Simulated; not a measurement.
# Single-point calculation, with input and output: TiO$_{2}$

TiO$_{2}$ (I4₁/amd, 12 atoms in the cell), computed with DFT, PBE, dispersion d3bjatm, plane waves, PAW, Ueff = 4 eV on Ti d, no spin polarisation.

The structure derives from a Materials Project entry.

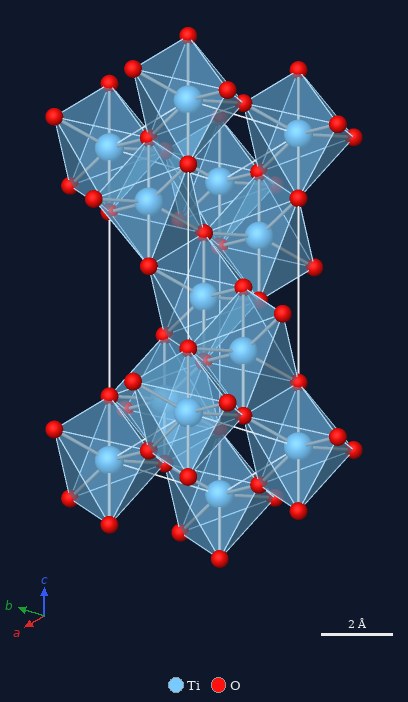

**Figure 1.** The structure (polyhedral view of the cell of the calculation, seen at an oblique angle; polyhedra are completed across the faces of the cell).

Input file:
```yaml
crystal:
  lattice:
    - [3.818000707, 0.0, 0.0]
    - [0.0, 3.818000707, 0.0]
    - [0.0, 0.0, 9.7751126695]
  atoms:
    - { symbol: Ti, position: [0.0, 0.0, 0.0] }
    - { symbol: Ti, position: [0.0, 0.5, 0.25] }
    - { symbol: Ti, position: [0.5, 0.5, 0.5] }
    - { symbol: Ti, position: [0.5, 0.0, 0.75] }
    - { symbol: O, position: [0.0, 0.5, 0.4552981756] }
    - { symbol: O, position: [0.0, 0.0, 0.2052981756] }
    - { symbol: O, position: [0.0, 0.5, 0.0447018244] }
    - { symbol: O, position: [0.5, 0.5, 0.2947018244] }
    - { symbol: O, position: [0.5, 0.0, 0.9552981756] }
    - { symbol: O, position: [0.5, 0.5, 0.7052981756] }
    - { symbol: O, position: [0.5, 0.0, 0.5447018244] }
    - { symbol: O, position: [0.0, 0.0, 0.7947018244] }
  symmetry: { detect: false }
basis:
  ecutwfc: 420
kpoints:
  mp_grid: { grid: [6, 6, 4] }
hamiltonian:
  xc: pbe
  hubbard: { sites: [{ species: Ti, l: d, u_eff: 4.0 }] }
  dispersion: d3bjatm
scf:
  occupations: { method: gaussian, width: 0.02 }
output:
  forces: true
  eigenvalues: true
  stress: true
accuracy: high
```

Launched with:
```bash
dft run input.yaml --threads 1 --pin off --max-ram 2560MiB --backend cpu --events-out ev --progress --plain --runs-dir out
```

The program's output:
```
Ti: projections on atomic orbitals take those of the free atom [Ne] 3s2 3p6 3d2 4s2, of charge +0.00 (hamiltonian.pseudopotentials.projection_atoms); the dataset's partial waves leave at most 4.1e-7 of an orbital's norm unspanned inside its sphere
O: projections on atomic orbitals take those of the free atom [He] 2s2 2p4, of charge +0.00 (hamiltonian.pseudopotentials.projection_atoms); the dataset's partial waves leave at most 1.9e-8 of an orbital's norm unspanned inside its sphere
Engine: dft, x86_64-unknown-linux-gnu
Pseudopotentials: kind: paw
Pseudopotential: Ti, paw, valence charge 12, recommended cutoff 420 eV (normal), Ti.paw
Pseudopotential: O, paw, valence charge 6, recommended cutoff 420 eV (normal), O.paw
Functional definition: PBE
  parameter kappa = 0.804
  parameter beta = 0.06672455060314922
  exchange = pbe_x(kappa = kappa, mu = beta*pi^2/3)
  correlation = pbe_c(beta = beta)
Crystal: 12 atoms, lattice volume = 142.493 Å³
Basis set: ecut = 420 eV, 2785 PW (Γ), exchange–correlation on 60×60×150 points (8 copies of the dense FFT grid, shifted against one another)
Bands: 60, of which v1, the nominal top of the filled ones, is band 48 counted from 1 (47 counted from 0)
Symmetry: 1 space group operations
k-points: 76 of 144 (time reversal used)
Non-local potential: Ti, projectors of the file, l = 0: 3, l = 1: 2, l = 2: 3, l = 3: 1
Non-local potential: O, projectors of the file, l = 0: 2, l = 1: 2, l = 2: 1
PAW form: soft (Blöchl's): semilocal exchange-correlation on the pseudo side does not see the compensation charge
PAW one-centre angular grid: Ti, 590 points (default); XC on 64 Gauss nodes
PAW one-centre angular grid: O, 110 points (default); XC on 64 Gauss nodes
Initial density: superposition of atomic densities (chi_scale 0.1, normalization cell, long waves of neutral atoms under a Hubbard term (reshape's long-wave potential 0.00 eV rms, cloud 2.26 Å wide))
Initial wavefunctions: pseudopotential atomic-orbital guess
Functional: x = pbe(κ = 0.804, μ = 0.2195149727645171), c = pbe(β = 0.06672455060314922)
SCF iter   1: F=—  HF=-14545.825168 eV  |F-HF|=—  |Δ(HF+E_count)|=         —  Δρ=8.93e-2  dr2=1.24e1  ethr=3.10e-3  ⟨swp⟩=5.0  Hψ=16780  notcnv=0
preconditioner: auto → Resta (q_TF=auto, 2.554 Å⁻¹)  ε∞=6.7  [insulator: Δε(μ)=3.560 eV  Ē_g=10.461 eV  σ=0.020 eV  W_gap=1.00  n_scr=46 (ndim 8)  ℏωp=24.9 eV  f_vac=0.000  D(μ)=0.00/eV (n_scr^D=0)  ε∞_Penn≈6.7]
SCF iter   2: F=—  HF=-14544.271464 eV  |F-HF|=—  |Δ(HF+E_count)|=    1.55e0  Δρ=5.29e-2  dr2=2.80e0  ethr=3.10e-3  ⟨swp⟩=2.8  Hψ=8614  notcnv=0  defer=378
SCF iter   3: F=—  HF=-14544.051335 eV  |F-HF|=—  |Δ(HF+E_count)|=   2.20e-1  Δρ=2.39e-2  dr2=7.93e-1  ethr=2.92e-3  ⟨swp⟩=2.2  Hψ=6537  notcnv=0  defer=378
SCF iter   4: F=—  HF=-14544.104780 eV  |F-HF|=—  |Δ(HF+E_count)|=   5.34e-2  Δρ=6.43e-3  dr2=9.52e-2  ethr=8.26e-4  ⟨swp⟩=2.7  Hψ=7580  notcnv=0  defer=414
SCF iter   5: F=—  HF=-14544.114333 eV  |F-HF|=—  |Δ(HF+E_count)|=   9.55e-3  Δρ=1.92e-3  dr2=1.00e-2  ethr=9.92e-5  ⟨swp⟩=2.1  Hψ=6535  notcnv=0  defer=438
SCF iter   6: F=—  HF=-14544.122478 eV  |F-HF|=—  |Δ(HF+E_count)|=   8.14e-3  Δρ=6.79e-4  dr2=6.51e-4  ethr=1.05e-5  ⟨swp⟩=2.0  Hψ=6819  notcnv=0  defer=438
SCF iter   7: F=—  HF=-14544.122845 eV  |F-HF|=—  |Δ(HF+E_count)|=   3.68e-4  Δρ=1.98e-4  dr2=5.10e-5  ethr=6.78e-7  ⟨swp⟩=2.0  Hψ=6307  notcnv=0  defer=438
SCF iter   8: F=—  HF=-14544.122873 eV  |F-HF|=—  |Δ(HF+E_count)|=   2.79e-5  Δρ=1.86e-4  dr2=4.50e-5  ethr=5.32e-8  ⟨swp⟩=2.3  Hψ=7712  notcnv=0  defer=438
SCF iter   9: F=—  HF=-14544.122870 eV  |F-HF|=—  |Δ(HF+E_count)|=   3.15e-6  Δρ=7.99e-5  dr2=8.67e-6  ethr=4.68e-8  ⟨swp⟩=2.1  Hψ=5585  notcnv=0  defer=438
SCF iter  10: F=—  HF=-14544.122870 eV  |F-HF|=—  |Δ(HF+E_count)|=   2.86e-7  Δρ=1.82e-5  dr2=4.48e-7  ethr=9.03e-9  ⟨swp⟩=2.0  Hψ=5908  notcnv=0  defer=438
SCF iter  11: F=—  HF=-14544.122870 eV  |F-HF|=—  |Δ(HF+E_count)|=   5.85e-8  Δρ=8.98e-6  dr2=1.01e-7  ethr=1.04e-10  ⟨swp⟩=12.0  Hψ=20796  notcnv=0
iter 12 met the thresholds in force, and the SCF goes on for the forces or the stress (scf.convergence.dr2_threshold)
SCF iter  12: F=-14544.122870 eV  HF=-14544.122870 eV  |F-HF|=5.92e-9  |Δ(HF+E_count)|=   1.18e-8  Δρ=1.44e-6  dr2=2.65e-9  ethr=1.04e-10  ⟨swp⟩=4.0  Hψ=14171  notcnv=0
SCF iter  13: F=—  HF=-14544.122870 eV  |F-HF|=—  |Δ(HF+E_count)|=   6.60e-9  Δρ=5.22e-7  dr2=3.41e-10  ethr=2.76e-12  ⟨swp⟩=2.0  Hψ=6432  notcnv=0
SCF iter  14: F=-14544.122870 eV  HF=-14544.122870 eV  |F-HF|=1.46e-11  |Δ(HF+E_count)|=  3.89e-10  Δρ=2.22e-7  dr2=6.62e-11  ethr=1.00e-12  ⟨swp⟩=5.0  Hψ=15134  notcnv=0
SCF 1 converged in 14 iterations: F = -14544.122870 eV  dr2 = 6.62e-11
  greatest PAW one-centre occupation: 0.999 electrons in one spin orbital (limit 2), on the Ti atom at site 0 (counted from 0), in its partial waves of l = 0
```

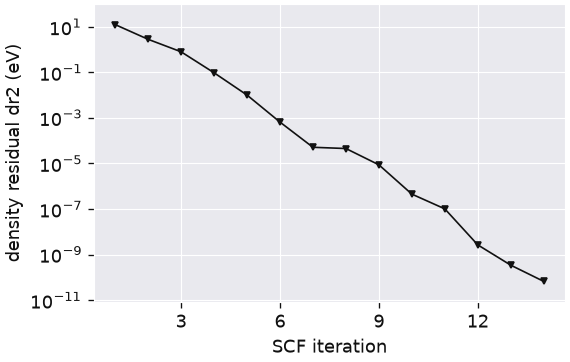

**Figure 2.** Convergence of the self-consistent field: density residual dr2 against the SCF iteration. The residual falls at every step.

```
SCF converged after 14 iterations
Free energy (F): -14544.122870 eV
Harris-Foulkes:  -14544.122870 eV  (|F-HF|=1.46e-11)
Internal energy: -14544.122870 eV  (E = F + TS)
E sigma→0 (E₀):  -14544.122870 eV
Fermi energy:    8.325106 eV
--- Per-component energies (eV) ---
  E_band       = -967.295504
  E_kinetic    = 2486.574553
  E_local      = -7282.859343  (includes V_loc(G=0)·N_el)
  E_nonlocal   = 386.924535
  E_hartree    = 2812.667522
  E_xc         = -984.773968
  E_vxc        = -1246.842756  (∫ρ·V_xc dr)
  E_hubbard    = 12.823154  (on-site DFT+U / exact-exchange correction)
  E_vhub       = 9.004829  (the Hubbard potential's part of the band-sum identity)
  E_paw        = -5440.107946  (= ΣΔE_a)
  E_vpaw       = -945.452697  (= ΣTr[D̂ρ^β])
  E_aug_tail   = 0.020608  (compensation charges beyond the density's cutoff)
  E_ewald      = -6532.974948
  E_disp       = -2.417037  (pairwise vdW)
  E_smearing   = -0.000000  (= −TS)
  E_closure    = -0.000000  (closes the sum)
  Σ components = -14544.122870   (vs F -14544.122870, Δ=0.00e0)
--- Forces (eV/Å), atoms counted from 1 ---
  atom   1  Ti     0.00000000    -0.00000000     0.00000086
  atom   2  Ti    -0.00000000    -0.00000000     0.00000071
  atom   3  Ti    -0.00000000    -0.00000000    -0.00000141
  atom   4  Ti    -0.00000000     0.00000000    -0.00000017
  atom   5  O      0.00000000     0.00000000     0.00651942
  atom   6  O     -0.00000000     0.00000000     0.00652137
  atom   7  O      0.00000000     0.00000000    -0.00652030
  atom   8  O      0.00000000    -0.00000000    -0.00652212
  atom   9  O     -0.00000000    -0.00000000     0.00651989
  atom  10  O      0.00000000    -0.00000000     0.00652246
  atom  11  O      0.00000000     0.00000000    -0.00651903
  atom  12  O      0.00000000     0.00000000    -0.00652182
  max |Σ_I F_I| component: 1.45e-7 eV/Å
--- Stress (GPa, compression-positive) ---
       -2.818436       0.000000       0.000000
        0.000000      -2.818432       0.000000
        0.000000       0.000000      -2.711334
  P = ⅓ Tr σ = -2.7827 GPa (-27.827 kbar)
--- Band table (eV; the first three rows and the last of 76) ---
  k-point 0: bands = ["-50.4613", "-50.4383", "-50.4383", "-50.4146", "-26.8177", "-26.6654", "-26.6654", "-26.6425", "-26.6425", "-26.6243", "-26.6243", "-26.5698", "-26.5698", "-26.5523", "-26.5523", "-26.5074", "-10.5372", "-9.9821", "-9.9821", "-9.3846", "-9.3612", "-9.1552", "-9.1552", "-8.9328", "3.1965", "3.3099", "3.3099", "3.3530", "3.3530", "3.4148", "3.4148", "3.6197", "4.9660", "5.0949", "5.0949", "5.1720", "5.1720", "5.6341", "5.6341", "5.7963", "5.7963", "6.2150", "6.2575", "6.2575", "6.6510", "6.6510", "6.9372", "6.9372", "9.6659", "9.9539", "9.9539", "10.2587", "11.1459", "11.1459", "11.3219", "11.3219", "11.3721", "11.3721", "11.5355", "11.5355"]
  k-point 1: bands = ["-50.4596", "-50.4473", "-50.4292", "-50.4164", "-26.8063", "-26.7244", "-26.6403", "-26.6403", "-26.6276", "-26.6276", "-26.6056", "-26.5666", "-26.5666", "-26.5544", "-26.5544", "-26.5196", "-10.4953", "-10.1956", "-9.7673", "-9.4514", "-9.3256", "-9.2255", "-9.0774", "-8.9520", "3.2396", "3.3161", "3.3161", "3.3467", "3.3467", "3.4009", "3.4097", "3.5506", "5.0949", "5.1031", "5.1031", "5.1565", "5.1565", "5.5399", "5.7288", "5.8528", "5.8528", "6.1204", "6.1630", "6.1630", "6.7233", "6.7233", "6.9112", "6.9112", "9.6873", "9.8418", "10.0684", "10.2348", "11.1553", "11.1553", "11.2517", "11.2517", "11.4337", "11.4518", "11.4518", "11.5751"]
  k-point 2: bands = ["-50.4547", "-50.4547", "-50.4215", "-50.4215", "-26.7737", "-26.7737", "-26.6345", "-26.6345", "-26.6345", "-26.6345", "-26.5600", "-26.5600", "-26.5600", "-26.5600", "-26.5543", "-26.5543", "-10.3756", "-10.3756", "-9.5829", "-9.5829", "-9.2819", "-9.2819", "-9.0045", "-9.0045", "3.3312", "3.3312", "3.3312", "3.3312", "3.3362", "3.3362", "3.4435", "3.4435", "5.1263", "5.1263", "5.1263", "5.1263", "5.3470", "5.3470", "5.9105", "5.9105", "5.9941", "5.9941", "5.9941", "5.9941", "6.8348", "6.8348", "6.8348", "6.8348", "9.7486", "9.7486", "10.1675", "10.1675", "11.1883", "11.1883", "11.1884", "11.1884", "11.4497", "11.4497", "11.5383", "11.5383"]
  k-point 75: bands = ["-50.4337", "-50.4337", "-50.4337", "-50.4337", "-26.7770", "-26.7770", "-26.7770", "-26.7770", "-26.6585", "-26.6585", "-26.6585", "-26.6585", "-26.5360", "-26.5360", "-26.5360", "-26.5360", "-9.1994", "-9.1994", "-9.1994", "-9.1994", "-8.9353", "-8.9353", "-8.9353", "-8.9353", "2.8417", "2.8417", "2.8417", "2.8417", "2.9743", "2.9743", "2.9743", "2.9743", "3.6287", "3.6287", "3.6287", "3.6287", "4.2380", "4.2380", "4.2380", "4.2380", "5.5445", "5.5445", "5.5445", "5.5445", "6.8305", "6.8305", "6.8305", "6.8305", "10.8031", "10.8031", "10.8032", "10.8032", "10.8382", "10.8382", "10.8382", "10.8382", "11.8252", "11.8252", "11.8252", "11.8253"]
Occupation matrices written to [file]
```

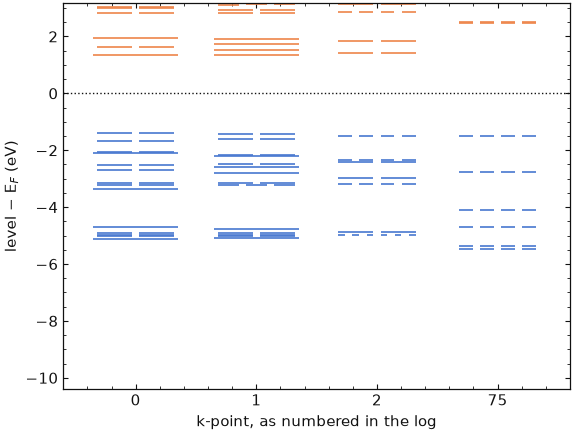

**Figure 3.** Kohn–Sham levels near the Fermi level (dotted) at the few k-points that the log prints; levels within 0.02 eV of each other stand side by side. Among these points the highest filled and lowest empty levels are 2.73 eV apart; the gap on the full mesh, 2.68 eV, has an edge at a point that isn't printed.

Key numbers:

| quantity | value |
| --- | --- |
| outcome | converged |
| space group (tolerance 0.01 Å) | I4₁/amd (141) |
| electrons treated | 96 |
| free energy | −14544.1229 eV |
| Fermi energy | 8.325 eV |
| gap on the k-point mesh | 2.68 eV |
| pressure | −2.78 GPa |
| largest force (length of the vector) | 0.007 eV/Å |
| hardware | 1 thread of Intel Xeon @ 2.70GHz, 189 GiB of memory available, shared host |
| wall time | 89 s |
| peak memory | 1.1 GiB |

Settings chosen away from the usual ones: crystal.symmetry set to {"detect": false}; hamiltonian.dispersion set to d3bjatm; accuracy set to high.
